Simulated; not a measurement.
# The substitutional impurity C_Si in Si3N4 (P6_3/m) at charge 0, part 2 of 2

Wanted: the geometry of C_Si at charge 0 in Si3N4 (P6_3/m), and the states that it brings. We take a cell of 126 host atoms with 1 Si taken out and 1 C put in.

Plane-wave PAW DFT, PBEsol; relaxation and single points of a defect supercell.

So far: The starting structure; Geometry, PBEsol.

## (3) Single point on the relaxed structure

Level of this step: plane-wave PAW DFT, PBEsol; single point of a neutral defect supercell on the structure relaxed with PBEsol; PAW set soft_1.

The relaxed structure is kept and the sampling changed to a 2×2×2 shifted mesh. This run also reports how far each state near the gap is spread.

The sampling is now a 2×2×2 shifted mesh.

q0.point/input.yaml reads:

```yaml
crystal:
  checkpoint: "../q0.relax.run"
  host: checkpoint
basis:
  ecutwfc: 420
  xc_grid: 2
hamiltonian:
  xc: pbesol
  pseudopotentials: { kind: paw, paw: { folder: soft_1 }, xc_functional: pbe }
kpoints:
  mp_grid: { grid: [2, 2, 2], shift: [0.5, 0.5, 0.5] }
scf:
  occupations: { method: fermi_dirac, width: 0.01 }
  max_iter: 80
output:
  forces: true
  eigenvalues: true
  charged_corrections:
    epsilon: [4.29, 4.29, 4.37]
    static_epsilon: [8.29, 8.29, 8.25]
    defect_position: [0.352834, 0.473222, 0.583333]
  eigenstates: { localisation: true }
  populations: true
  band_densities: [{ bands: [v1, v1] }, { bands: [c1, c1] }]
  write_density: true
  write_potential: true
  volumetric_format: npy
checkpoint:
  read: "../q0.relax.run"
  write: "../q0.point.run"
  compress: false
  write_wavefunctions: false
  write_every: 100000
```

Run with:

```bash
> dft run input.yaml --threads 8 --pin off --max-ram 22609MiB --backend cpu --events-out ev --progress --plain --runs-dir out
```

Numbers of over 12 decimals in the logs are rounded to 6 here.

The program printed:

```text
[...]
crystal.checkpoint: the structure is that of <dir>, a `relax` run, at its step 7: its result, under pbesol at a charge of 0 e; 126 atoms read, 0 with a starting moment; crystal.structure_sha256 for this input is
[...]
Crystal: 126 atoms, lattice volume = 1318.628 Å³
Basis set: ecut = 420 eV, 25805 PW (Γ), exchange–correlation on 180×180×120 points (8 copies of the dense FFT grid, shifted against one another)
Bands: 414, of which v1, the nominal top of the filled ones, is band 288 counted from 1 (287 counted from 0)
Symmetry: 1 space group operations
[...]
k-points: 4 of 8 (time reversal used)
[...]
iter 1 solved again at ethr=2.04e-8 eV; its pass at ethr=3.10e-3 eV (dr2=1.17e-4 eV) is discarded
[...]
SCF iter   4: F=-60584.219144 eV  HF=-60584.219144 eV  |F-HF|=1.98e-8  |Δ(HF+E_count)|=   4.09e-8  Δρ=1.04e-6  dr2=2.25e-8  ethr=1.74e-11  ⟨swp⟩=16.2  Hψ=11030  notcnv=0
SCF 1 converged in 4 iterations: F = -60584.219144 eV  dr2 = 2.25e-8
[...]
SCF converged after 4 iterations
Free energy (F): -60584.219144 eV
[...]
Internal energy: -60584.219144 eV  (E = F + TS)
E sigma→0 (E₀):  -60584.219144 eV
Fermi energy:    9.923874 eV
[...]
--- Forces (eV/Å), atoms counted from 1 ---
  atom   1  Si     0.00054549    -0.00151916    -0.00025508
  atom   2  Si     0.00074470     0.00167454    -0.00139347
  [... 41 atoms left out ...]
  atom  44  C     -0.00318678    -0.00750305    -0.00313437
  [... 2 atoms left out ...]
  atom  47  Si     0.00047101     0.00302804    -0.00155409
  [... 4 atoms left out ...]
  atom  52  Si    -0.00045758    -0.00419652    -0.00036448
  [... 3 atoms left out ...]
  atom  56  Si     0.00047545     0.00191708    -0.00089725
  [... 5 atoms left out ...]
  atom  62  N     -0.00152311     0.00190448    -0.00073998
  [... 4 atoms left out ...]
  atom  67  N      0.00213591     0.00087397    -0.00022111
  [... 3 atoms left out ...]
  atom  71  N      0.00064910     0.00085143     0.00232083
  [... 14 atoms left out ...]
  atom  86  Si     0.00071447     0.00160587     0.00151825
  [... 26 atoms left out ...]
  atom 113  N      0.00157826     0.00182340     0.00132805
  [... 13 atoms left out ...]
  max |Σ_I F_I| component: 4.40e-6 eV/Å
--- Band table (eV) ---
[...]
[... further k-points left out ...]
--- Löwdin populations: 126 sites ---
  site symbol       q [e]
     0     Si      2.6475
     1     Si      2.6571
  [... 41 atoms left out ...]
    43      C      3.5720
  [... 2 atoms left out ...]
    46     Si      2.6650
  [... 4 atoms left out ...]
    51     Si      2.6634
  [... 3 atoms left out ...]
    55     Si      2.6633
  [... 5 atoms left out ...]
    61      N      5.6619
  [... 4 atoms left out ...]
    66      N      5.6649
  [... 3 atoms left out ...]
    70      N      5.6675
  [... 14 atoms left out ...]
    85     Si      2.6571
  [... 26 atoms left out ...]
   112      N      5.6674
  [... 13 atoms left out ...]
  spilling = 0.013964 (of n_electrons = 576.000000)
--- Band densities, each state counted as filled ---
  window                                       electrons  max residual (eV)  cut levels
  bands: [v1, v1]                               2.000000             2.1e-9           0
  bands: [c1, c1]                               2.000000             6.4e-5           0
```

Run time: 2 min. Hardware: 8 threads of Arm Neoverse V2, shared host; peak memory 9 GiB.

Reading the cycles: dr2 is the Hartree energy of the density residual (eV), the measure of convergence; HF is the Harris–Foulkes estimate of the energy, which meets the free energy F at convergence.

Under PBEsol at a 2×2×2 shifted mesh the largest force component on this structure is 0.01 eV/Å.

From eigenstates.tsv, first k-point; energies on the run's zero. The participation number counts the atoms that a state is spread over, of 126; bands count from 0.

```
spin  band  energy (eV)  occupation  participation  largest share on  share
both   282        7.559        2.00           61.4               N82   0.03
both   283        7.628        2.00           58.3              N113   0.05
both   284        7.718        2.00           28.0               N61   0.06
both   285        7.764        2.00           36.2               N62   0.07
both   286        7.822        2.00           66.7               N71   0.04
both   287        7.872        2.00           38.8               N62   0.10
both   288       11.881        0.00           19.3               C44   0.10
both   289       12.392        0.00           33.9               C44   0.08
both   290       12.543        0.00          101.8               C44   0.02
both   291       12.580        0.00          107.0              Si92   0.02
both   292       12.707        0.00           97.5               C44   0.03
```

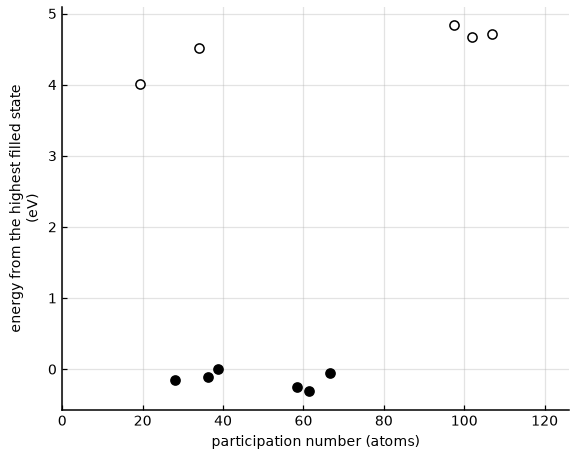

States next to the filling edge at the first k-point: energy against spread. Filled marks are occupied, open marks empty.

Under PBEsol at the first k-point of a 2×2×2 shifted mesh, the highest filled state is spread over 39 of 126 atoms, and the lowest empty one, 4.01 eV above it, is spread over 19 of 126 atoms.

Löwdin populations of the atoms near the centre, and their excess over far atoms of the same element, which can also hold differences between inequivalent host sites (the log counts sites from 0):

```
atom  distance from the centre (Å)  electrons  excess
 C44                          0.04      3.572       -
 N71                          1.52      5.667  -0.235
N113                          1.52      5.667  -0.235
 N62                          1.52      5.662  -0.240
 N67                          1.57      5.665  -0.237
 Si2                          2.86      2.657   0.010
Si86                          2.86      2.657   0.010
Si52                          2.90      2.663   0.016
```

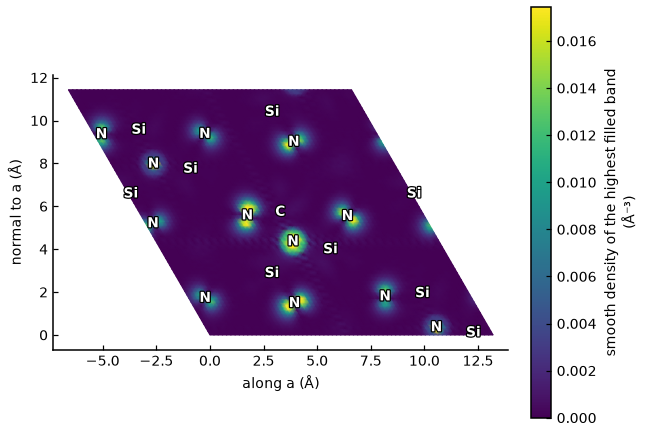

Smooth density of the highest filled band in the ab plane at fractional z = 0.583, through the centre, with atoms of Si and C and N within 0.45 Å of it.

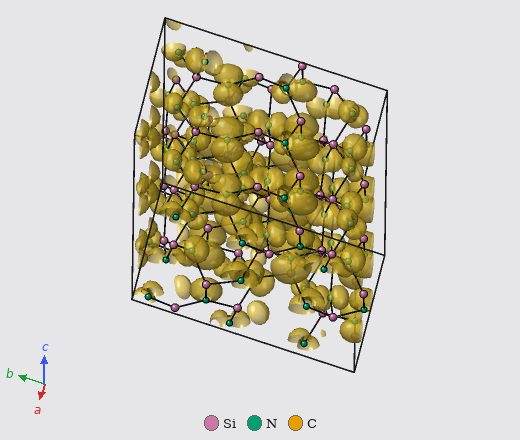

Surface of smooth density of the highest filled band = 0.0031 Å⁻³, which holds about 70 % of the integral of its size.

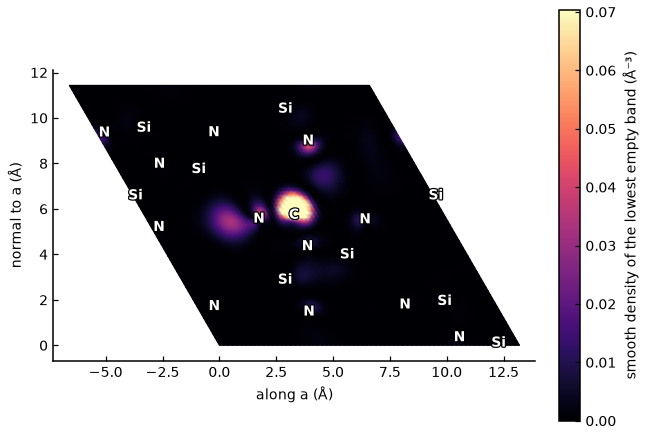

Smooth density of the lowest empty band in the ab plane at fractional z = 0.583, through the centre, with atoms of Si and C and N within 0.45 Å of it.

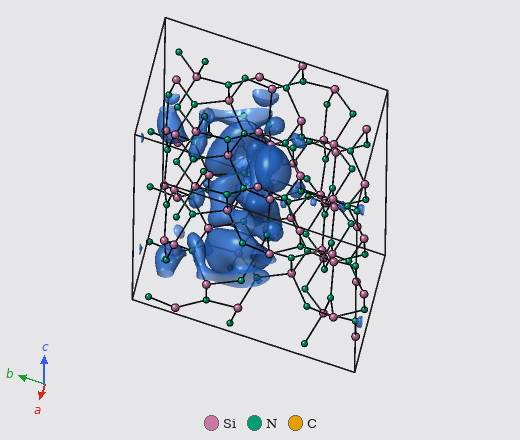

Surface of smooth density of the lowest empty band = 0.0072 Å⁻³, which holds about 70 % of the integral of its size.

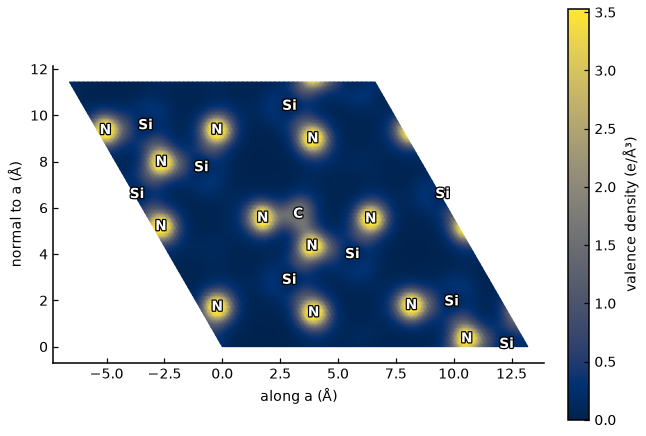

Valence density in the ab plane at fractional z = 0.583, through the centre, with atoms of Si and C and N within 0.45 Å of it. It is the smooth field of the valence electrons, not physical close to the nuclei.

## (4) What came out

| Property | Result |
| --- | --- |
| charge | 0 |
| total moment | none, the run has no spin polarisation |
| energy gained in the first finished relaxation of this state as set up | 6.65 eV, from the randomly displaced start |
| largest displacement from the ideal sites | 0.22 Å |
| neighbours of C44 | N 1.51, N 1.53, N 1.54, N 1.54, Si 2.86, Si 2.86, Si 2.87 Å |
| move of C44 off its site | 0.04 Å |
| highest filled state at the first k-point | spread over 39 of 126 atoms |
| lowest empty state at the first k-point | 4.01 eV above it, spread over 19 of 126 atoms |

**Reading.** At charge 0 the cell relaxes by 6.65 eV from its start (a figure that depends in part on that start) in its first finished relaxation; after the last one (PBEsol) atoms stand up to 0.22 Å from the ideal sites; at the first k-point the highest filled state is spread over 39 of 126 atoms and the lowest empty one lies 4.01 eV above it. place-levels (PBEsol) holds charge 0 at 0 μB, and puts (+1/0) at 0.00 eV (with band filling) and (0/−1) at 3.78 eV above the valence top, with a gap of 4.19 eV. The energy fell by 6.647 eV from the randomly displaced start; against the sites as typed, N113 ends farthest off, by 0.22 Å, once the mean shift is taken out. Keep in mind: the images are only 8.7 Å apart; PBEsol makes the gap too small and tends to spread out bound carriers.

[Logs are printed without paths, hosts, clocks, repeated set-up lines and the standing remarks that a program may print on its own settings, such as how far it seeks lower states.]

[Hosts, paths, dates, database ids (printed as entryN), source tags and the programs' standing remarks are cut or masked in the printed files.]

[A defect's name tells the site on which it was built; relaxed atoms can leave that site.]

[For some hosts the program warned that the k-mesh of the response run may be too coarse for force constants and the static dielectric constant; such warnings are not shown here.]
